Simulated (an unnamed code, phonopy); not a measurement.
## BAs: static energy against volume, fitted and tested on a withheld row

System: BAs, 1 B and 1 As in the cell, space group F-43m. From the study “BAs (F-43m): a volume series of phonon spectra”.

Method: DFT LDA, scalar-relativistic, plane waves, PAW (unnamed code). Settings shared by all rows: cutoff 420 eV.

Results; the value marked ? is withheld:

| volume (Å³/atom) | static energy (meV/atom) |
| --- | --- |
| 12.848 | 5.78 |
| 13.047 | 1.41 |
| 13.245 | 0.00 |
| 13.444 | 1.32 |
| 13.643 | 5.18 |
| 13.908 | ? |

**Question.** What static energy should the row at volume = 13.908 Å³/atom hold? Fit a suitable law to the other rows.

**Law.** Energy against volume follows the Birch–Murnaghan form, which is a polynomial in the Eulerian strain: second order (which fixes B′ at 4), a parabola in t = (V/13.444)^(−2/3) − 1. In symbols, E = c0 + c1 t + c2 t², with static energy in meV/atom.

**Fit.** Least squares on 5 rows gives c0 = 1.3181, c1 = -265.713 and c2 = 13393.6.

| volume (Å³/atom) | t | computed | fit | computed − fit |
| --- | --- | --- | --- | --- |
| 12.848 | 0.030691 | 5.78 | 5.779 | 0.001 |
| 13.047 | 0.020184 | 1.41 | 1.411 | -0.001 |
| 13.245 | 0.0099914 | 0.00 | 0.000 | 0.000 |
| 13.444 | 0 | 1.32 | 1.318 | 0.002 |
| 13.643 | -0.009748 | 5.18 | 5.181 | -0.001 |

The slope vanishes at t = 0.009919, so the minimum lies at V = 13.444 × (1 + t)^(−3/2) = 13.25 Å³/atom. There B = V d²E/dV² = (4/9)(1 + t)² (d²E/dt²) / V = 147 GPa.

**Prediction.** At volume = 13.908 Å³/atom, t = -0.022367, so the law predicts 13.962 meV/atom. The computed value is 13.95 meV/atom, 0.012 below the prediction. The row lies beyond the fitted rows, so this is an extrapolation. The miss is 9.8 times the rms residual of the fit, 0.001.

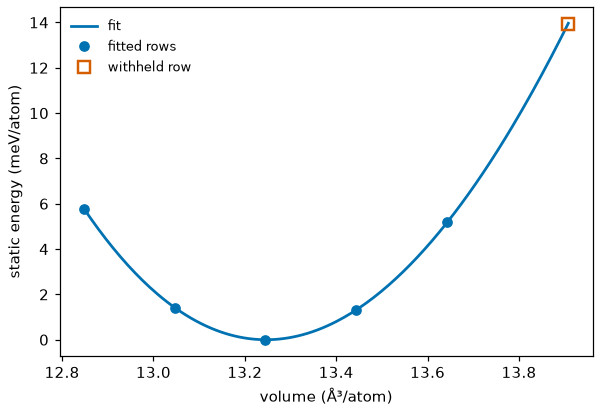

The rows, the fitted law and the withheld row.

Measured cost of this study's runs, whether or not they are used above (unnamed code, LDA, BAs, 2 atoms, cutoff 420 eV), all on 4 threads of Arm Neoverse V2, shared host:

| run | k-mesh | q-mesh | runs | wall time |
| --- | --- | --- | --- | --- |
| SCF | 6×6×6 | – | 1 | 0.79 s |
| cell relaxation | 10×10×10 | – | 1 | 1.9 s |
| cell relaxation | 12×12×12 | – | 1 | 1.8 s |
| DFPT phonons | 12×12×12 | 4×4×4 | 6 | 1.7 to 1.8 min each |
| SCF | 12×12×12 | – | 5 | 0.58 to 0.78 s each |

[Hosts, paths, dates, database ids (printed as entryN), source tags and the programs' standing remarks are cut or masked in the printed files.]

[A step with changed settings may run another functional than the one named; its input shows which.]
